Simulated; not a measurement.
# CH3Cl3SSi: molecular dynamics

The run: molecular dynamics of CH3Cl3SSi, SMILES CS[Si](Cl)(Cl)Cl. Method and program: RKS BLYP-d3bjatm/def2-SVP.

The geometry comes from this level: PBE0-D4/def2-TZVP. Figures and captions count atoms from 1; the log counts them from 0 in places.

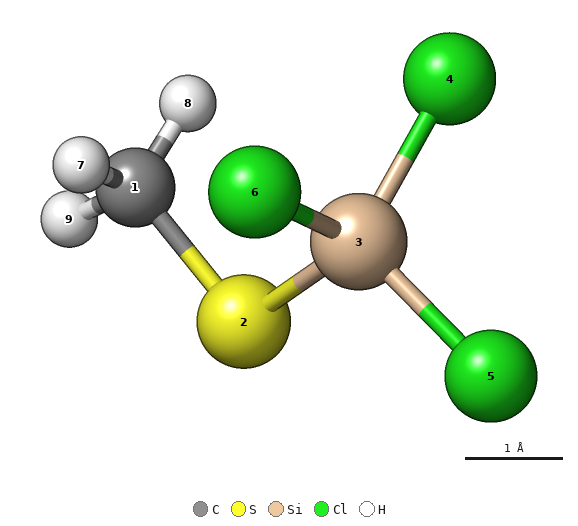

*The input geometry (ball-and-stick view, seen at a tilt; atoms are numbered from 1 in the order of the input).*

Bond lengths as drawn: Cl–Si 2.03 to 2.04 Å, C–H 1.09 Å, C–S 1.82 Å and S–Si 2.09 Å.

The input:
```yaml
crystal:
  periodic: [false, false, false]
  atoms:
    - {symbol: C, position_ang: [-0.036772, -1.321230, 0.863544]}
    - {symbol: S, position_ang: [1.208679, -0.591718, -0.241325]}
    - {symbol: Si, position_ang: [0.181920, 1.137881, -0.821124]}
    - {symbol: Cl, position_ang: [-1.579877, 0.709376, -1.753478]}
    - {symbol: Cl, position_ang: [1.394648, 2.149216, -2.092632]}
    - {symbol: Cl, position_ang: [-0.281972, 2.325811, 0.769640]}
    - {symbol: H, position_ang: [-0.246921, -0.659143, 1.702151]}
    - {symbol: H, position_ang: [-0.951637, -1.550021, 0.319104]}
    - {symbol: H, position_ang: [0.400433, -2.246374, 1.236919]}
basis:
  gaussian: {orbitals: def2-SVP}
hamiltonian: {xc: {name: BLYP}, dispersion: d3bjatm}
md: {timestep: 1 fs, n_steps: 30, ensemble: nve, temperature: 300, initial_velocities: maxwell_boltzmann, seed: 509}
```

Run as:
```bash
dft run in.yaml --threads 4 --pin off --events-out ev --progress --plain --max-ram 11315MiB
```

The program's output:
```
Functional definition: BLYP
  name "BLYP"
  cite "Becke, Phys. Rev. A 38, 3098 (1988) doi:10.1103/PhysRevA.38.3098"
  cite "Lee, Yang & Parr, Phys. Rev. B 37, 785 (1988) doi:10.1103/PhysRevB.37.785"
  parameter beta = 0.0042
  parameter a = 0.04918
  parameter b = 0.132
  parameter c = 0.2533
  parameter d = 0.349
  exchange = b88_x(beta = beta)
  correlation = lyp_c(a = a, b = b, c = c, d = d)
1318 factors; their error is unknown
mean field evaluation 1: about -57345.9182 eV, gradient 4.9e1 eV
mean field evaluation 2: about -57336.6539 eV, gradient 7.2e1 eV
mean field evaluation 4: about -57351.7634 eV, gradient 3.4e0 eV
mean field evaluation 8: about -57351.7964 eV, gradient 1.7e-1 eV
mean field evaluation 16: about -57351.7039 eV, gradient 2.6e-4 eV
mean field -57351.70386608 eV, -2107.6362426973 hartree, gradient 6.1e-5 eV, S^2 0.000000; 0 other end points of the search recorded, 0 dependent functions left out
the calculation of the forces begins
reference -57351.70421368 eV, -2107.6362554713 hartree; 45, 45 occupied and 74, 74 virtual orbitals, 1318 factors
md step     0: t =     0.00 fs  T =   300.0 K  F+E_penalty+E_count = -57352.55893605 eV  E_kin = 0.271446 eV  conserved = -57352.28749005 eV  (28 SCF iters)
these checks for a lower state are left out or cut short: starts, cluster_reference, orbital_swaps, neighbouring_geometries, increment
1318 factors; their error is unknown
mean field -57351.70002600 eV, -2107.6361015770 hartree, gradient 7.5e-6 eV, S^2 0.000000; 0 other end points of the search recorded, 0 dependent functions left out
the calculation of the forces begins
reference -57351.70037342 eV, -2107.6361143446 hartree; 45, 45 occupied and 74, 74 virtual orbitals, 1318 factors
md step     1: t =     1.00 fs  T =   296.1 K  F+E_penalty+E_count = -57352.55601837 eV  E_kin = 0.267931 eV  conserved = -57352.28808747 eV  (29 SCF iters, 3 dispersion substeps)
[... from here on the SCF iterations and repeated set-up lines of each step are left out, up to the last step ...]
md step     2: t =     2.00 fs  T =   278.9 K  F+E_penalty+E_count = -57352.54035650 eV  E_kin = 0.252330 eV  conserved = -57352.28802663 eV  (28 SCF iters, 3 dispersion substeps)
md step     3: t =     3.00 fs  T =   249.2 K  F+E_penalty+E_count = -57352.51283510 eV  E_kin = 0.225510 eV  conserved = -57352.28732536 eV  (29 SCF iters, 3 dispersion substeps)
md step     4: t =     4.00 fs  T =   218.2 K  F+E_penalty+E_count = -57352.48401964 eV  E_kin = 0.197422 eV  conserved = -57352.28659790 eV  (29 SCF iters, 3 dispersion substeps)
md step     5: t =     5.00 fs  T =   197.3 K  F+E_penalty+E_count = -57352.46493660 eV  E_kin = 0.178484 eV  conserved = -57352.28645261 eV  (28 SCF iters, 3 dispersion substeps)
md step     6: t =     6.00 fs  T =   188.9 K  F+E_penalty+E_count = -57352.45785340 eV  E_kin = 0.170900 eV  conserved = -57352.28695386 eV  (28 SCF iters, 3 dispersion substeps)
md step     7: t =     7.00 fs  T =   185.6 K  F+E_penalty+E_count = -57352.45544779 eV  E_kin = 0.167934 eV  conserved = -57352.28751414 eV  (30 SCF iters, 3 dispersion substeps)
md step     8: t =     8.00 fs  T =   179.3 K  F+E_penalty+E_count = -57352.44972408 eV  E_kin = 0.162275 eV  conserved = -57352.28744863 eV  (30 SCF iters, 3 dispersion substeps)
md step     9: t =     9.00 fs  T =   171.3 K  F+E_penalty+E_count = -57352.44187779 eV  E_kin = 0.155026 eV  conserved = -57352.28685134 eV  (30 SCF iters, 3 dispersion substeps)
md step    10: t =    10.00 fs  T =   170.3 K  F+E_penalty+E_count = -57352.44067608 eV  E_kin = 0.154134 eV  conserved = -57352.28654240 eV  (30 SCF iters, 3 dispersion substeps)
md step    11: t =    11.00 fs  T =   180.8 K  F+E_penalty+E_count = -57352.45057528 eV  E_kin = 0.163595 eV  conserved = -57352.28697980 eV  (30 SCF iters, 3 dispersion substeps)
md step    12: t =    12.00 fs  T =   195.9 K  F+E_penalty+E_count = -57352.46495786 eV  E_kin = 0.177223 eV  conserved = -57352.28773492 eV  (28 SCF iters, 3 dispersion substeps)
md step    13: t =    13.00 fs  T =   203.9 K  F+E_penalty+E_count = -57352.47248401 eV  E_kin = 0.184483 eV  conserved = -57352.28800120 eV  (29 SCF iters, 3 dispersion substeps)
md step    14: t =    14.00 fs  T =   200.6 K  F+E_penalty+E_count = -57352.46905202 eV  E_kin = 0.181548 eV  conserved = -57352.28750445 eV  (30 SCF iters, 3 dispersion substeps)
md step    15: t =    15.00 fs  T =   193.5 K  F+E_penalty+E_count = -57352.46191339 eV  E_kin = 0.175125 eV  conserved = -57352.28678836 eV  (31 SCF iters, 3 dispersion substeps)
md step    16: t =    16.00 fs  T =   193.6 K  F+E_penalty+E_count = -57352.46173573 eV  E_kin = 0.175169 eV  conserved = -57352.28656633 eV  (31 SCF iters, 3 dispersion substeps)
md step    17: t =    17.00 fs  T =   204.3 K  F+E_penalty+E_count = -57352.47190426 eV  E_kin = 0.184892 eV  conserved = -57352.28701213 eV  (30 SCF iters, 3 dispersion substeps)
md step    18: t =    18.00 fs  T =   219.1 K  F+E_penalty+E_count = -57352.48588554 eV  E_kin = 0.198271 eV  conserved = -57352.28761499 eV  (31 SCF iters, 3 dispersion substeps)
md step    19: t =    19.00 fs  T =   229.0 K  F+E_penalty+E_count = -57352.49492918 eV  E_kin = 0.207244 eV  conserved = -57352.28768520 eV  (28 SCF iters, 3 dispersion substeps)
md step    20: t =    20.00 fs  T =   233.3 K  F+E_penalty+E_count = -57352.49820767 eV  E_kin = 0.211064 eV  conserved = -57352.28714330 eV  (31 SCF iters, 3 dispersion substeps)
md step    21: t =    21.00 fs  T =   240.0 K  F+E_penalty+E_count = -57352.50382057 eV  E_kin = 0.217156 eV  conserved = -57352.28666440 eV  (30 SCF iters, 3 dispersion substeps)
md step    22: t =    22.00 fs  T =   256.3 K  F+E_penalty+E_count = -57352.51877331 eV  E_kin = 0.231862 eV  conserved = -57352.28691140 eV  (30 SCF iters, 3 dispersion substeps)
md step    23: t =    23.00 fs  T =   278.0 K  F+E_penalty+E_count = -57352.53924870 eV  E_kin = 0.251527 eV  conserved = -57352.28772185 eV  (30 SCF iters, 3 dispersion substeps)
md step    24: t =    24.00 fs  T =   292.9 K  F+E_penalty+E_count = -57352.55318120 eV  E_kin = 0.264984 eV  conserved = -57352.28819760 eV  (31 SCF iters, 3 dispersion substeps)
md step    25: t =    25.00 fs  T =   293.4 K  F+E_penalty+E_count = -57352.55332791 eV  E_kin = 0.265493 eV  conserved = -57352.28783448 eV  (31 SCF iters, 3 dispersion substeps)
md step    26: t =    26.00 fs  T =   284.7 K  F+E_penalty+E_count = -57352.54475116 eV  E_kin = 0.257641 eV  conserved = -57352.28710983 eV  (31 SCF iters, 3 dispersion substeps)
md step    27: t =    27.00 fs  T =   277.8 K  F+E_penalty+E_count = -57352.53811099 eV  E_kin = 0.251315 eV  conserved = -57352.28679615 eV  (30 SCF iters, 3 dispersion substeps)
md step    28: t =    28.00 fs  T =   277.4 K  F+E_penalty+E_count = -57352.53816189 eV  E_kin = 0.251016 eV  conserved = -57352.28714612 eV  (30 SCF iters, 3 dispersion substeps)
md step    29: t =    29.00 fs  T =   278.6 K  F+E_penalty+E_count = -57352.53979765 eV  E_kin = 0.252067 eV  conserved = -57352.28773059 eV  (29 SCF iters, 3 dispersion substeps)
these checks for a lower state are left out or cut short: starts, cluster_reference, orbital_swaps, neighbouring_geometries, increment
1318 factors; their error is unknown
mean field -57351.71059618 eV, -2107.6364900238 hartree, gradient 8.5e-6 eV, S^2 0.000000; 0 other end points of the search recorded, 0 dependent functions left out
the calculation of the forces begins
reference -57351.71095103 eV, -2107.6365030643 hartree; 45, 45 occupied and 74, 74 virtual orbitals, 1318 factors
1318 factors; their error is unknown
mean field evaluation 256: about -57351.8007 eV, gradient 1.8e-1 eV
mean field -57351.71059618 eV, -2107.6364900238 hartree, gradient 8.4e-6 eV, S^2 0.000000; 1 other end points of the search recorded, 0 dependent functions left out
the calculation of the forces begins
reference -57351.71095103 eV, -2107.6365030643 hartree; 45, 45 occupied and 74, 74 virtual orbitals, 1318 factors
md step    30: t =    30.00 fs  T =   272.5 K  F+E_penalty+E_count = -57352.53445712 eV  E_kin = 0.246568 eV  conserved = -57352.28788907 eV  (29 SCF iters, 3 dispersion substeps)
```

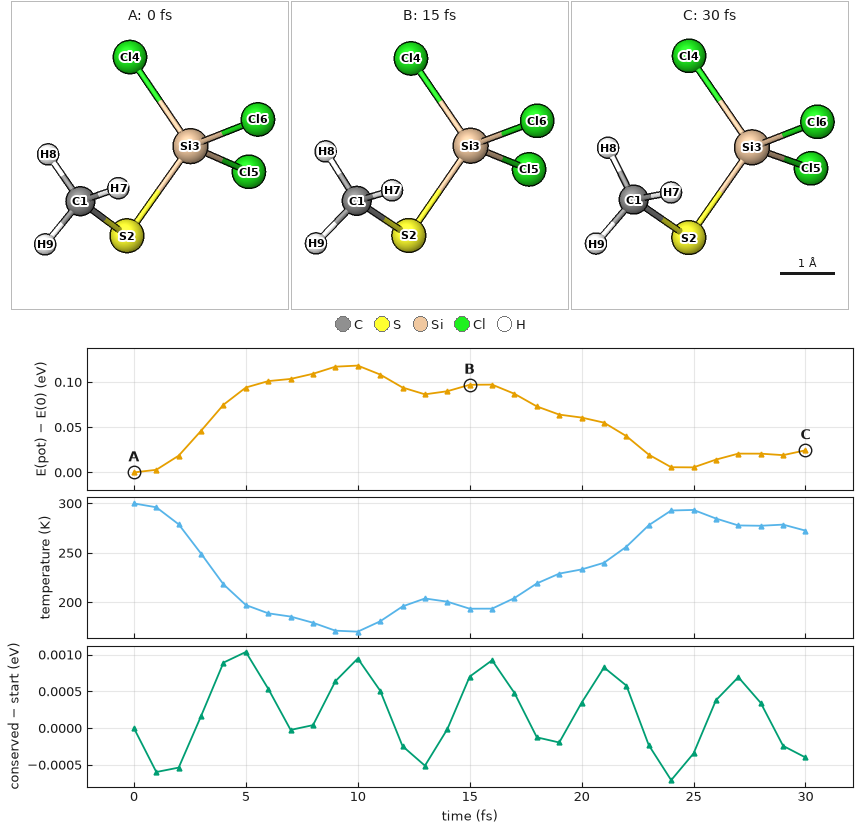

*Frames of the molecular dynamics (ball-and-stick, seen at a tilt) above the curves, on which the letters mark them.*

The trajectory kept here has 31 frames over 30 fs. The temperature starts at 300 K, ranges from 170 to 300 K and averages 252 K over the second half. The potential energy ends 0.024 eV above its first value. The conserved quantity stays within 0.0017 eV. After an unweighted best fit of the last frame on the first, the root-mean-square displacement is 0.12 Å.

```
Total energy: -57352.53481197 eV, -2107.6667793957 hartree
Atom 0 at    -0.135665    -1.441718     0.908918 Å, force     0.277703     1.231504    -0.590619 eV/Å
Atom 1 at     1.218712    -0.589503    -0.132207 Å, force    -0.091452    -0.313461    -0.187176 eV/Å
Atom 2 at     0.217735     1.154996    -0.830194 Å, force    -0.221565    -0.004660    -0.432515 eV/Å
Atom 3 at    -1.594871     0.708432    -1.798140 Å, force     0.218496     0.007716     0.156744 eV/Å
Atom 4 at     1.389671     2.218896    -2.217826 Å, force    -0.198070    -0.343808     0.547264 eV/Å
Atom 5 at    -0.260068     2.290686     0.832659 Å, force    -0.081432     0.346004     0.082903 eV/Å
Atom 6 at    -0.263833    -0.835754     1.822260 Å, force    -0.058810    -0.185084     0.106818 eV/Å
Atom 7 at    -1.090229    -1.516785     0.347522 Å, force     0.249186    -0.112691     0.017377 eV/Å
Atom 8 at     0.349334    -2.396627     1.087248 Å, force    -0.094057    -0.625520     0.299204 eV/Å
Dipole moment:    -0.087304    -0.315454     0.264132 e Å
```

Trajectory as extended XYZ (Å, eV, eV/Å), 11 of the 31 frames kept, from step=0 to step=30:
```
9
Properties=species:S:1:pos:R:3:forces:R:3 step=0 time_fs=0.0 energy=-57352.55894 temperature=300.0
C    -0.0368   -1.3212    0.8635   -0.0641  -0.1188   0.1091
S     1.2087   -0.5917   -0.2413    0.8530  -0.2560  -0.2730
Si    0.1819    1.1379   -0.8211    0.0766  -0.1007   0.0247
Cl   -1.5799    0.7094   -1.7535   -0.7735  -0.2229  -0.4072
Cl    1.3946    2.1492   -2.0926    0.5569   0.4330  -0.5637
Cl   -0.2820    2.3258    0.7696   -0.1916   0.5019   0.7245
H    -0.2469   -0.6591    1.7022   -0.1454   0.3381   0.4332
H    -0.9516   -1.5500    0.3191   -0.4973  -0.1054  -0.2553
H     0.4004   -2.2464    1.2369    0.1853  -0.4694   0.2076
9
Properties=species:S:1:pos:R:3:forces:R:3 step=3 time_fs=3.0 energy=-57352.51284 temperature=249.2
C    -0.0426   -1.3379    0.8737   -0.1652  -0.3860   0.2226
S     1.2017   -0.5847   -0.2301    0.9959  -0.2678  -0.2651
Si    0.1821    1.1407   -0.8388    0.2244  -0.1339   0.6361
Cl   -1.5662    0.7133   -1.7497   -1.1756  -0.3167  -0.6330
Cl    1.3857    2.1501   -2.0973    0.7414   0.5715  -0.7457
Cl   -0.2786    2.3183    0.7726   -0.1708   0.4618   0.6054
H    -0.2679   -0.6469    1.7162    0.0676  -0.3281  -0.0305
H    -0.9588   -1.5094    0.2718    0.0243  -0.2408   0.2905
H     0.4302   -2.3055    1.2149   -0.5421   0.6399  -0.0803
9
Properties=species:S:1:pos:R:3:forces:R:3 step=6 time_fs=6.0 energy=-57352.45785 temperature=188.9
C    -0.0497   -1.3568    0.8851   -0.6594   0.3804  -0.3205
S     1.1975   -0.5785   -0.2196    1.0164  -0.3389  -0.1916
Si    0.1830    1.1431   -0.8546    0.3439  -0.1525   1.1844
Cl   -1.5555    0.7164   -1.7474   -1.5102  -0.3946  -0.8184
Cl    1.3785    2.1524   -2.1038    0.8828   0.6736  -0.8779
Cl   -0.2756    2.3119    0.7770   -0.1437   0.4102   0.4664
H    -0.2841   -0.6595    1.7305    0.1560  -0.5421  -0.1644
H    -0.9660   -1.4892    0.2477    0.3226  -0.3134   0.6160
H     0.4194   -2.3201    1.1894   -0.4083   0.2774   0.1060
9
Properties=species:S:1:pos:R:3:forces:R:3 step=9 time_fs=9.0 energy=-57352.44188 temperature=171.3
C    -0.0612   -1.3729    0.8941   -0.2499   1.0370  -0.8471
S     1.1959   -0.5732   -0.2096    0.9024  -0.4732  -0.0703
Si    0.1849    1.1450   -0.8668    0.3984  -0.1467   1.5791
Cl   -1.5484    0.7186   -1.7472   -1.7149  -0.4421  -0.9313
Cl    1.3735    2.1563   -2.1124    0.9561   0.7185  -0.9347
Cl   -0.2730    2.3066    0.7825   -0.1154   0.3601   0.3281
H    -0.2885   -0.7129    1.7359    0.0093   0.0509   0.4262
H    -0.9528   -1.4959    0.2704   -0.3989  -0.3433   0.0667
H     0.3773   -2.3166    1.1740    0.2130  -0.7611   0.3833
9
Properties=species:S:1:pos:R:3:forces:R:3 step=12 time_fs=12.0 energy=-57352.46496 temperature=195.9
C    -0.0742   -1.3826    0.8976    0.4138   0.0536  -0.3452
S     1.1968   -0.5692   -0.1998    0.6700  -0.6647   0.0834
Si    0.1880    1.1464   -0.8741    0.3635  -0.0945   1.7509
Cl   -1.5455    0.7197   -1.7492   -1.7430  -0.4504  -0.9525
Cl    1.3708    2.1620   -2.1233    0.9441   0.6905  -0.8978
Cl   -0.2707    2.3021    0.7889   -0.0870   0.3188   0.2062
H    -0.2912   -0.7652    1.7731   -0.0142   0.2142   0.3255
H    -0.9705   -1.5308    0.3008   -0.5872  -0.1601  -0.1935
H     0.3469   -2.3632    1.1866    0.0401   0.0926   0.0230
9
Properties=species:S:1:pos:R:3:forces:R:3 step=15 time_fs=15.0 energy=-57352.46191 temperature=193.5
C    -0.0851   -1.3915    0.8987   -0.3121  -0.4877   0.2222
S     1.1995   -0.5670   -0.1898    0.4025  -0.8403   0.2072
Si    0.1923    1.1476   -0.8760    0.2524  -0.0158   1.6863
Cl   -1.5468    0.7197   -1.7535   -1.5887  -0.4172  -0.8787
Cl    1.3704    2.1694   -2.1364    0.8442   0.5873  -0.7639
Cl   -0.2685    2.2984    0.7957   -0.0626   0.2908   0.1119
H    -0.2940   -0.8029    1.8324    0.1106  -0.1275  -0.5615
H    -1.0295   -1.5777    0.3203    0.4108   0.2401   0.2766
H     0.3211   -2.4042    1.2017   -0.0571   0.7703  -0.3002
9
Properties=species:S:1:pos:R:3:forces:R:3 step=18 time_fs=18.0 energy=-57352.48589 temperature=219.1
C    -0.0979   -1.4034    0.9009   -0.5012   0.0986   0.0555
S     1.2033   -0.5670   -0.1792    0.1582  -0.9195   0.2529
Si    0.1973    1.1487   -0.8728    0.1184   0.0422   1.4186
Cl   -1.5520    0.7187   -1.7600   -1.2938  -0.3491  -0.7241
Cl    1.3721    2.1782   -2.1514    0.6713   0.4267  -0.5501
Cl   -0.2666    2.2954    0.8029   -0.0503   0.2808   0.0553
H    -0.2886   -0.8471    1.8506    0.0495   0.1211  -0.4638
H    -1.0603   -1.6058    0.3586    0.4666   0.3941   0.0962
H     0.2941   -2.3898    1.1944    0.3813  -0.0949  -0.1405
9
Properties=species:S:1:pos:R:3:forces:R:3 step=21 time_fs=21.0 energy=-57352.50382 temperature=240.0
C    -0.1136   -1.4147    0.9035    0.6021   0.3398  -0.2341
S     1.2075   -0.5696   -0.1680   -0.0390  -0.8730   0.2119
Si    0.2027    1.1500   -0.8653    0.0009   0.0693   1.0004
Cl   -1.5603    0.7169   -1.7682   -0.9167  -0.2604  -0.5155
Cl    1.3754    2.1880   -2.1676    0.4522   0.2338  -0.2844
Cl   -0.2647    2.2931    0.8101   -0.0514   0.2881   0.0367
H    -0.2795   -0.8787    1.8345   -0.0770   0.6140   0.3782
H    -1.0584   -1.6025    0.4014   -0.4734   0.1934  -0.5906
H     0.2982   -2.3815    1.1748    0.5022  -0.6050  -0.0026
9
Properties=species:S:1:pos:R:3:forces:R:3 step=24 time_fs=24.0 energy=-57352.55318 temperature=292.9
C    -0.1254   -1.4241    0.9048    0.9035  -0.2037   0.1439
S     1.2116   -0.5744   -0.1562   -0.1499  -0.7311   0.1019
Si    0.2081    1.1515   -0.8546   -0.0959   0.0758   0.5029
Cl   -1.5709    0.7144   -1.7777   -0.5107  -0.1651  -0.2835
Cl    1.3798    2.1984   -2.1846    0.2180   0.0297   0.0041
Cl   -0.2630    2.2915    0.8175   -0.0595   0.3064   0.0452
H    -0.2754   -0.8645    1.8416    0.0026   0.1889   0.0302
H    -1.0870   -1.5814    0.4000   -0.0801   0.1054  -0.3924
H     0.3388   -2.4134    1.1527   -0.2280   0.3937  -0.1524
9
Properties=species:S:1:pos:R:3:forces:R:3 step=27 time_fs=27.0 energy=-57352.53811 temperature=277.8
C    -0.1313   -1.4343    0.9068    0.1516   0.3419   0.0536
S     1.2154   -0.5812   -0.1442   -0.1610  -0.5346  -0.0428
Si    0.2132    1.1532   -0.8424   -0.1698   0.0497   0.0067
Cl   -1.5827    0.7115   -1.7878   -0.1224  -0.0734  -0.0538
Cl    1.3847    2.2088   -2.2016   -0.0047  -0.1678   0.2887
Cl   -0.2615    2.2907    0.8250   -0.0706   0.3287   0.0659
H    -0.2714   -0.8351    1.8502    0.0547  -0.4179  -0.5227
H    -1.1191   -1.5510    0.3674    0.8299   0.0560   0.2117
H     0.3634   -2.4190    1.1197   -0.5077   0.4175  -0.0073
9
Properties=species:S:1:pos:R:3:forces:R:3 step=30 time_fs=30.0 energy=-57352.53446 temperature=272.5
C    -0.1357   -1.4417    0.9089    0.2777   1.2315  -0.5906
S     1.2187   -0.5895   -0.1322   -0.0915  -0.3135  -0.1872
Si    0.2177    1.1550   -0.8302   -0.2216  -0.0047  -0.4325
Cl   -1.5949    0.7084   -1.7981    0.2185   0.0077   0.1567
Cl    1.3897    2.2189   -2.2178   -0.1981  -0.3438   0.5473
Cl   -0.2601    2.2907    0.8327   -0.0814   0.3460   0.0829
H    -0.2638   -0.8358    1.8223   -0.0588  -0.1851   0.1068
H    -1.0902   -1.5168    0.3475    0.2492  -0.1127   0.0174
H     0.3493   -2.3966    1.0872   -0.0941  -0.6255   0.2992
```

Summary:

```tsv
quantity	value
outcome	finished
mean temperature over the second half	252 K
trajectory	30 steps, 30 fs
ensemble	nve
temperature in the input	300 K
time step	1 fs
potential energy (last step)	−57352.5348 eV
mean-field energy (last step)	−57351.7110 eV
dispersion energy (last step)	−0.8239 eV
SCF solution under orbital rotations (last step)	stable
largest force (length of the vector) (last step)	1.394 eV/Å
dipole moment (last step)	2.02 D
hardware	4 threads of Arm Neoverse V2, 23 GiB of memory available, shared host
wall time	46 s (CPU time 2.9 min)
peak memory	0.51 GiB
```

Notes:

So short a trajectory is not equilibrated.
